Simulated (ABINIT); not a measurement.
# BaO2 (I4/mmm): G0W0 with ABINIT, start to end, part 2 of 3

How does a plane-wave GW calculation on BaO2 (I4/mmm) run from the first input to the gap?

ABINIT 10.8.3; LDA and many-body steps on it, plane waves. Known limits of the many-body steps: not at the basis limit; no spin-orbit coupling.

So far. Step 2 (Ground state): The gap is direct, at (0.500, 0.500, 0.500).

## (3) Bands along the symmetry lines

Level of this step: DFT, LDA, plane waves, norm-conserving pseudopotentials (ABINIT).

The cheap functional maps the bands first; the places of the edges decide which points the dearer methods must see.

run.abi

```
acell 3*1.0 Angstrom
rprim 
  -1.900800000000 1.900800000000 3.389300000000
  1.900800000000 -1.900800000000 3.389300000000
  1.900800000000 1.900800000000 -3.389300000000
ntypat 2
znucl 56 8
natom 3
typat 1 2 2
xred 
  0.000000000000 0.000000000000 0.000000000000
  0.390700000000 0.390700000000 0.000000000000
  0.609300000000 0.609300000000 0.000000000000
pp_dirpath "pseudos"
pseudos "Ba.upf, O.upf"
ecut 36
iscf -2
irdden 1
kptopt 0
nkpt 76
kpt 
  0.00000000 0.00000000 0.00000000
  0.00000000 0.00000000 0.06250000
  0.00000000 0.00000000 0.12500000
  0.00000000 0.00000000 0.18750000
  0.00000000 0.00000000 0.25000000
  0.00000000 0.00000000 0.31250000
  0.00000000 0.00000000 0.37500000
  0.00000000 0.00000000 0.43750000
  0.00000000 0.00000000 0.50000000
  0.03125000 0.03125000 0.46875000
  0.06250000 0.06250000 0.43750000
  0.09375000 0.09375000 0.40625000
  0.12500000 0.12500000 0.37500000
  0.15625000 0.15625000 0.34375000
  0.18750000 0.18750000 0.31250000
  0.21875000 0.21875000 0.28125000
  0.25000000 0.25000000 0.25000000
  0.21875000 0.28125000 0.21875000
  0.18750000 0.31250000 0.18750000
  0.15625000 0.34375000 0.15625000
  0.12500000 0.37500000 0.12500000
  0.09375000 0.40625000 0.09375000
  0.06250000 0.43750000 0.06250000
  0.03125000 0.46875000 0.03125000
  0.00000000 0.50000000 0.00000000
  0.00000000 0.43750000 0.00000000
  0.00000000 0.37500000 0.00000000
  0.00000000 0.31250000 0.00000000
  0.00000000 0.25000000 0.00000000
  0.00000000 0.18750000 0.00000000
  0.00000000 0.12500000 0.00000000
  0.00000000 0.06250000 0.00000000
  0.00000000 0.00000000 0.00000000
  0.06250000 0.06250000 -0.06250000
  0.12500000 0.12500000 -0.12500000
  0.18750000 0.18750000 -0.18750000
  0.25000000 0.25000000 -0.25000000
  0.31250000 0.31250000 -0.31250000
  0.37500000 0.37500000 -0.37500000
  0.43750000 0.43750000 -0.43750000
  0.50000000 0.50000000 -0.50000000
  0.47857885 0.52142115 -0.47857885
  0.45715770 0.54284230 -0.45715770
  0.43573656 0.56426344 -0.43573656
  0.41431541 0.58568459 -0.41431541
  0.39289426 0.60710574 -0.39289426
  0.37147312 0.62852688 -0.37147312
  0.35005197 0.64994803 -0.35005197
  0.32863082 0.67136918 -0.32863082
  -0.32863082 0.32863082 0.32863082
  -0.28755197 0.28755197 0.28755197
  -0.24647311 0.24647311 0.24647311
  -0.20539426 0.20539426 0.20539426
  -0.16431541 0.16431541 0.16431541
  -0.12323656 0.12323656 0.12323656
  -0.08215770 0.08215770 0.08215770
  -0.04107885 0.04107885 0.04107885
  0.00000000 0.00000000 0.00000000
  0.00000000 0.00000000 0.50000000
  -0.01965771 0.01965771 0.50000000
  -0.03931541 0.03931541 0.50000000
  -0.05897312 0.05897312 0.50000000
  -0.07863083 0.07863083 0.50000000
  -0.09828853 0.09828853 0.50000000
  -0.11794624 0.11794624 0.50000000
  -0.13760394 0.13760394 0.50000000
  -0.15726165 0.15726165 0.50000000
  0.50000000 0.50000000 -0.15726165
  0.50000000 0.50000000 -0.20010394
  0.50000000 0.50000000 -0.24294624
  0.50000000 0.50000000 -0.28578853
  0.50000000 0.50000000 -0.32863082
  0.50000000 0.50000000 -0.37147312
  0.50000000 0.50000000 -0.41431541
  0.50000000 0.50000000 -0.45715771
  0.50000000 0.50000000 -0.50000000
istwfk *1
nband 18
nbdbuf 2
tolwfr 1e-08
nstep 40
prtwf 0
prtvol 0
indata_prefix "in"
outdata_prefix "out"
tmpdata_prefix "tmp"
```

Started as:

```
$ OMP_NUM_THREADS=1 mpirun -n 4 abinit run.abi > log
```

Numbers of over 12 decimals in the logs are rounded to 6 here.

The log of the run:

```text
.Version 10.8.3 of ABINIT. v10.8.2 released Aug 2026.

 Symmetries : space group I4/m m m (#139); Bravais tI (body-center tetrag.)
[... echo of the input left out ...]
== DATASET  1 ==================================================================
-   mpi_nproc: 4, omp_nthreads: 1 (-1 if OMP is not activated)

--- !DatasetInfo
iteration_state: {dtset: 1, }
dimensions: {natom: 3, nkpt: 76, mband: 18, nsppol: 1, nspinor: 1, nspden: 1, mpw: 3438, }
cutoff_energies: {ecut:  36.0, pawecutdg:  -1.0, }
electrons: {nelect:   2.20000000E+01, charge:   0.00000000E+00, occopt:   1.00000000E+00, tsmear:   1.00000000E-02, }

 Real(R)+Recip(G) space primitive vectors, cartesian coordinates (Bohr,Bohr^-1):
 R(1)= -3.5919914  3.5919914  6.4048488  G(1)=  0.0000000  0.1391986  0.0780659
 R(2)=  3.5919914 -3.5919914  6.4048488  G(2)=  0.1391986  0.0000000  0.0780659
 R(3)=  3.5919914  3.5919914 -6.4048488  G(3)=  0.1391986  0.1391986  0.0000000
 Unit cell volume ucvol=  3.3055174E+02 bohr^3
 Angles (23,13,12)=  1.27868841E+02  1.27868841E+02  7.68375972E+01 degrees

 getcut: wavevector=  0.0000  0.0000  0.0000  ngfft=  48  48  48
         ecut(hartree)=     36.000   => boxcut(ratio)=   2.17452

--- Pseudopotential description ------------------------------------------------
- Ba Generated using ONCVPSP code by D. R. Hamann
- 56.00000  10.00000  180309                  znucl, zion, pspdat
12 -1012 2 -1 1912                            pspcod,pspxc,lmax,lloc,mmax
     nproj     2     2     2
  pspatm : epsatm=   25.95172157
         --- l  ekb(1:nproj) -->
             0    6.668455    0.685657
             1    5.046948    0.410312
             2    2.551809    0.419281
 pspatm: atomic psp has been read  and splines computed

- O Generated using ONCVPSP code by D. R. Hamann
-  8.00000   6.00000  201201                  znucl, zion, pspdat
12 -1012 2 -1 926                             pspcod,pspxc,lmax,lloc,mmax
     nproj     2     2     1
  pspatm : epsatm=    6.27558587
         --- l  ekb(1:nproj) -->
[...]
2   -1.033686
 pspatm: atomic psp has been read  and splines computed

--------------------------------------------------------------------------------

================================================================================
 prteigrs : about to open file out_EIG
 Non-SCF case, kpt    1 (  0.00000  0.00000  0.00000), residuals and eigenvalues=
  3.79E-09  9.71E-09  6.21E-09  6.58E-09  4.52E-09  8.60E-09  8.19E-09  3.46E-09
  6.67E-09  1.88E-09  8.59E-09  6.61E-09  3.68E-09  8.33E-09  6.53E-09  6.02E-09
  6.44E-09  4.99E-09
 -7.6813E-01 -5.5559E-01 -3.1823E-01 -2.0323E-01 -2.0320E-01 -2.0320E-01
 -4.0069E-02  6.6884E-02  6.6884E-02  1.5235E-01  1.5235E-01  3.1376E-01
  3.5976E-01  3.7786E-01  4.6108E-01  4.6375E-01  4.8541E-01  4.8541E-01
 Non-SCF case, kpt    2 (  0.00000  0.00000  0.06250), residuals and eigenvalues=
[...]
6.20E-09  1.52E-08
[...]
Non-SCF case, kpt    3 (  0.00000  0.00000  0.12500), residuals and eigenvalues=
[...]
Non-SCF case, kpt   75 (  0.50000  0.50000 -0.45716), residuals and eigenvalues=
[...]
Non-SCF case, kpt   76 (  0.50000  0.50000 -0.50000), residuals and eigenvalues=
[...]
-3.2094E-03  6.7807E-02  6.7807E-02  1.9656E-01  1.9656E-01  2.6989E-01
  3.4996E-01  4.0973E-01  4.9128E-01  5.1287E-01  5.1695E-01  5.1695E-01

--- !ResultsGS
iteration_state: {dtset: 1, }
comment   : Summary of ground state results
lattice_vectors:
- [ -3.5919914,   3.5919914,   6.4048488, ]
- [  3.5919914,  -3.5919914,   6.4048488, ]
- [  3.5919914,   3.5919914,  -6.4048488, ]
lattice_lengths: [   8.17477,    8.17477,    8.17477, ]
lattice_angles: [127.869, 127.869,  76.838, ] # degrees, (23, 13, 12)
lattice_volume:   3.3055174E+02
convergence: {deltae:  0.000E+00, res2:  0.000E+00, residm:  9.955E-09, diffor:  0.000E+00, }
etotal    :  -6.12372375E+01
entropy   :   0.00000000E+00
fermie    :   1.96558163E-01
cartesian_stress_tensor: null
pressure_GPa: null
xred      :
- [  0.0000E+00,   0.0000E+00,   0.0000E+00, Ba]
- [  3.9070E-01,   3.9070E-01,   1.9288E-18,  O]
- [  6.0930E-01,   6.0930E-01,   3.0080E-18,  O]
cartesian_forces: null
force_length_stats: {min: null, max: null, mean: null, }

 Integrated electronic density in atomic spheres:
 ------------------------------------------------
 Atom  Sphere_radius  Integrated_density
[...]
================================================================================

 ----iterations are completed or convergence reached----

 Mean square residual over all n,k,spin=   46.337E-10; max=  99.552E-10
 reduced coordinates (array xred) for    3 atoms
[...]
0.390700000000      0.390700000000      0.000000000000
       0.609300000000      0.609300000000      0.000000000000

 cartesian coordinates (angstrom) at end:
    1      0.000000     0.000000     0.000000
    2     -0.000000     0.000000     2.648399
    3     -0.000000     0.000000     4.130201
 length scales=  1.889726125908  1.889726125908  1.889726125908 bohr
              =  1.000000000000  1.000000000000  1.000000000000 angstroms
 prteigrs : about to open file out_EIG
 Eigenvalues (hartree) for nkpt=  76  k points:
 kpt#   1, nband= 18, wtk=  1.00000, kpt=  0.0000  0.0000  0.0000 (reduced coord)
[...]
kpt#   2, nband= 18, wtk=  1.00000, kpt=  0.0000  0.0000  0.0625 (reduced coord)
[...]
kpt#   3, nband= 18, wtk=  1.00000, kpt=  0.0000  0.0000  0.1250 (reduced coord)
[...]
kpt#  75, nband= 18, wtk=  1.00000, kpt=  0.5000  0.5000 -0.4572 (reduced coord)
[...]
0.51604    0.54298
 kpt#  76, nband= 18, wtk=  1.00000, kpt=  0.5000  0.5000 -0.5000 (reduced coord)
  -0.76105   -0.56007   -0.36604   -0.21354   -0.21354   -0.17242   -0.00321    0.06781
   0.06781    0.19656    0.19656    0.26989    0.34996    0.40973    0.49128    0.51287
   0.51695    0.51695

== END DATASET(S) ==============================================================
================================================================================

 -outvars: echo values of variables after computation  --------
            nband          18
             nkpt          76
          spgroup         139
 [... the other variables as echoed above ...]

 Calculation completed.
```

The job ended after 60 s (4 MPI ranks of Intel Xeon Platinum 8259CL at 2.50GHz (Skylake/Cascade Lake), shared host; peak memory 0.37 GiB).

Numbers from this step:

- gap: 1.995 eV
- k of the valence top: 0.5, 0.5, -0.5
- k of the conduction bottom: 0.5, 0.5, -0.5
- least direct gap: 1.995 eV

The gap is 1.995 eV, as in the run before at this level.

Electronic bands along the path, in eV, zero at the top of the highest filled band:

| point | band 8 | band 9 | band 10 | band 11 | band 12 | band 13 | band 14 | band 15 |
| --- | --- | --- | --- | --- | --- | --- | --- | --- |
| Γ | -3.53 | -3.53 | -1.20 | -1.20 | 3.19 | 4.44 | 4.93 | 7.20 |
| X | -3.21 | -3.14 | -2.36 | -0.25 | 4.65 | 6.30 | 6.57 | 7.99 |
| P | -3.26 | -3.26 | -1.23 | -1.23 | 3.32 | 6.44 | 6.44 | 6.59 |
| N | -4.81 | -4.65 | -0.48 | -0.36 | 2.97 | 4.88 | 5.93 | 7.19 |
| Γ | -3.53 | -3.53 | -1.20 | -1.20 | 3.19 | 4.44 | 4.93 | 7.20 |
| M | -3.50 | -3.50 | 0.00 | 0.00 | 2.00 | 4.17 | 5.80 | 8.02 |
| S | -4.48 | -4.35 | -0.30 | -0.19 | 4.33 | 4.39 | 5.56 | 7.64 |
| jump to S0 | -4.48 | -4.35 | -0.30 | -0.19 | 4.33 | 4.39 | 5.56 | 7.64 |
| Γ | -3.53 | -3.53 | -1.20 | -1.20 | 3.19 | 4.44 | 4.93 | 7.20 |
| jump to X | -3.21 | -3.14 | -2.36 | -0.25 | 4.65 | 6.30 | 6.57 | 7.99 |
| R | -4.06 | -3.30 | -1.61 | -0.19 | 4.53 | 5.92 | 6.63 | 7.40 |
| jump to G | -4.06 | -3.30 | -1.61 | -0.19 | 4.53 | 5.92 | 6.63 | 7.40 |
| M | -3.50 | -3.50 | 0.00 | 0.00 | 2.00 | 4.17 | 5.80 | 8.02 |

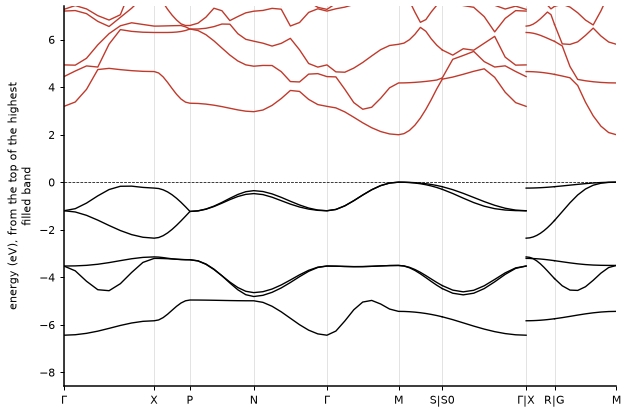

Electronic bands along the path; lines of filled and empty bands in two colours.

## (4) Empty states on the mesh, 4×4×4 mesh, 43 bands

The sums over transitions need many empty states on a uniform mesh; this step solves for them.

run.abi

```
acell 3*1.0 Angstrom
rprim 
  -1.900800000000 1.900800000000 3.389300000000
  1.900800000000 -1.900800000000 3.389300000000
  1.900800000000 1.900800000000 -3.389300000000
ntypat 2
znucl 56 8
natom 3
typat 1 2 2
xred 
  0.000000000000 0.000000000000 0.000000000000
  0.390700000000 0.390700000000 0.000000000000
  0.609300000000 0.609300000000 0.000000000000
pp_dirpath "pseudos"
pseudos "Ba.upf, O.upf"
ecut 36
ngkpt 4 4 4
nshiftk 1
shiftk 0 0 0
kptopt 1
chksymbreak 0
iscf -2
irdden 1
istwfk *1
nband 43
nbdbuf 4
tolwfr 1e-09
nstep 60
prtvol 0
indata_prefix "in"
outdata_prefix "out"
tmpdata_prefix "tmp"
```

The log of the run:

```text
.Version 10.8.3 of ABINIT. v10.8.2 released Aug 2026.

 Symmetries : space group I4/m m m (#139); Bravais tI (body-center tetrag.)
[... echo of the input left out ...]
== DATASET  1 ==================================================================
-   mpi_nproc: 4, omp_nthreads: 1 (-1 if OMP is not activated)

--- !DatasetInfo
iteration_state: {dtset: 1, }
dimensions: {natom: 3, nkpt: 13, mband: 43, nsppol: 1, nspinor: 1, nspden: 1, mpw: 3438, }
cutoff_energies: {ecut:  36.0, pawecutdg:  -1.0, }
electrons: {nelect:   2.20000000E+01, charge:   0.00000000E+00, occopt:   1.00000000E+00, tsmear:   1.00000000E-02, }

 Real(R)+Recip(G) space primitive vectors, cartesian coordinates (Bohr,Bohr^-1):
 R(1)= -3.5919914  3.5919914  6.4048488  G(1)=  0.0000000  0.1391986  0.0780659
 R(2)=  3.5919914 -3.5919914  6.4048488  G(2)=  0.1391986  0.0000000  0.0780659
 R(3)=  3.5919914  3.5919914 -6.4048488  G(3)=  0.1391986  0.1391986  0.0000000
 Unit cell volume ucvol=  3.3055174E+02 bohr^3
 Angles (23,13,12)=  1.27868841E+02  1.27868841E+02  7.68375972E+01 degrees

 getcut: wavevector=  0.0000  0.0000  0.0000  ngfft=  48  48  48
         ecut(hartree)=     36.000   => boxcut(ratio)=   2.17452

--- Pseudopotential description ------------------------------------------------
- Ba Generated using ONCVPSP code by D. R. Hamann
- 56.00000  10.00000  180309                  znucl, zion, pspdat
12 -1012 2 -1 1912                            pspcod,pspxc,lmax,lloc,mmax
     nproj     2     2     2
  pspatm : epsatm=   25.95172157
         --- l  ekb(1:nproj) -->
             0    6.668455    0.685657
             1    5.046948    0.410312
             2    2.551809    0.419281
 pspatm: atomic psp has been read  and splines computed

- O Generated using ONCVPSP code by D. R. Hamann
-  8.00000   6.00000  201201                  znucl, zion, pspdat
12 -1012 2 -1 926                             pspcod,pspxc,lmax,lloc,mmax
     nproj     2     2     1
  pspatm : epsatm=    6.27558587
         --- l  ekb(1:nproj) -->
[...]
2   -1.033686
 pspatm: atomic psp has been read  and splines computed

--------------------------------------------------------------------------------

================================================================================
 prteigrs : about to open file out_EIG
 Non-SCF case, kpt    1 (  0.00000  0.00000  0.00000), residuals and eigenvalues=
  5.14E-10  6.54E-10  5.86E-10  3.04E-10  7.27E-11  3.75E-10  6.21E-10  1.71E-10
  6.36E-10  1.55E-10  2.83E-10  5.09E-11  1.60E-10  1.67E-10  2.24E-10  1.83E-10
  9.62E-11  4.93E-10  8.79E-11  3.13E-10  2.94E-10  9.59E-10  2.75E-10  6.60E-10
[...]
-7.6813E-01 -5.5559E-01 -3.1823E-01 -2.0323E-01 -2.0320E-01 -2.0320E-01
 -4.0069E-02  6.6884E-02  6.6884E-02  1.5235E-01  1.5235E-01  3.1376E-01
  3.5976E-01  3.7786E-01  4.6108E-01  4.6375E-01  4.8541E-01  4.8541E-01
  5.2357E-01  7.8565E-01  8.9453E-01  8.9453E-01  9.6289E-01  9.6289E-01
  9.6932E-01  1.0258E+00  1.0258E+00  1.0275E+00  1.0498E+00  1.0778E+00
  1.0875E+00  1.1768E+00  1.1768E+00  1.2696E+00  1.2696E+00  1.2794E+00
  1.2969E+00  1.4120E+00  1.4223E+00  1.4496E+00  1.4496E+00  1.4878E+00
  1.5309E+00
 prteigrs : prtvol=0 or 1, do not print more k-points.

--- !ResultsGS
iteration_state: {dtset: 1, }
comment   : Summary of ground state results
lattice_vectors:
- [ -3.5919914,   3.5919914,   6.4048488, ]
- [  3.5919914,  -3.5919914,   6.4048488, ]
- [  3.5919914,   3.5919914,  -6.4048488, ]
lattice_lengths: [   8.17477,    8.17477,    8.17477, ]
lattice_angles: [127.869, 127.869,  76.838, ] # degrees, (23, 13, 12)
lattice_volume:   3.3055174E+02
convergence: {deltae:  0.000E+00, res2:  0.000E+00, residm:  9.996E-10, diffor:  0.000E+00, }
etotal    :  -6.12372375E+01
entropy   :   0.00000000E+00
fermie    :   1.96558163E-01
cartesian_stress_tensor: null
pressure_GPa: null
xred      :
- [  0.0000E+00,   0.0000E+00,   0.0000E+00, Ba]
- [  3.9070E-01,   3.9070E-01,   1.9288E-18,  O]
- [  6.0930E-01,   6.0930E-01,   3.0080E-18,  O]
cartesian_forces: null
force_length_stats: {min: null, max: null, mean: null, }

 Integrated electronic density in atomic spheres:
 ------------------------------------------------
 Atom  Sphere_radius  Integrated_density
[...]
================================================================================

 ----iterations are completed or convergence reached----

 Mean square residual over all n,k,spin=   40.447E-11; max=  99.960E-11
 reduced coordinates (array xred) for    3 atoms
[...]
0.609300000000      0.609300000000      0.000000000000

 cartesian coordinates (angstrom) at end:
    1      0.000000     0.000000     0.000000
    2     -0.000000     0.000000     2.648399
    3     -0.000000     0.000000     4.130201
 length scales=  1.889726125908  1.889726125908  1.889726125908 bohr
              =  1.000000000000  1.000000000000  1.000000000000 angstroms
 prteigrs : about to open file out_EIG
 Eigenvalues (hartree) for nkpt=  13  k points:
 kpt#   1, nband= 43, wtk=  0.01563, kpt=  0.0000  0.0000  0.0000 (reduced coord)
[...]
0.96932    1.02577    1.02577    1.02751    1.04985    1.07782    1.08751    1.17682
   1.17682    1.26958    1.26958    1.27944    1.29692    1.41197    1.42225    1.44959
   1.44959    1.48776    1.53086
 prteigrs : prtvol=0 or 1, do not print more k-points.

== END DATASET(S) ==============================================================
================================================================================

 -outvars: echo values of variables after computation  --------
            nband          43
             nkpt          13
          spgroup         139
 [... the other variables as echoed above ...]

 Calculation completed.
```

Elapsed: 34 s, on 4 MPI ranks; peak memory 0.33 GiB.

Numbers from this step:

| Quantity | Value |
| --- | --- |
| gap | 1.995 eV |
| k of the valence top | 0.5, 0.5, 0.5 |
| k of the conduction bottom | 0.5, 0.5, 0.5 |
| least direct gap | 1.995 eV |
| k points computed | 13 |
| lowest point of the top converged band, above the valence top | 31.46 eV |

On this mesh the gap is 1.995 eV.

(Continued in part 3 of 3.)

[Paths, hosts, dates, memory and timing lines, banners, echoed tables and standing remarks are left out of the program output.]

[Logs are printed without paths, hosts, clocks, repeated set-up lines and the standing remarks that a program may print on its own settings, such as how far it seeks lower states.]

[Runs of the session that timed out or met a known fault of the program may be left out.]

[Hosts, paths, dates, database ids (printed as entryN), source tags and the programs' standing remarks are cut or masked in the printed files.]

[G0W0 gaps are taken among the corrected bands and points alone; a level outside them can change the order at an edge.]

[Where the unnamed code stands beside ABINIT at settings called matched, ABINIT's density can come from a denser mesh and the files from another edition; pairs whose starting gaps differed by over 0.03 eV were left out, so agreement reads better than it is.]
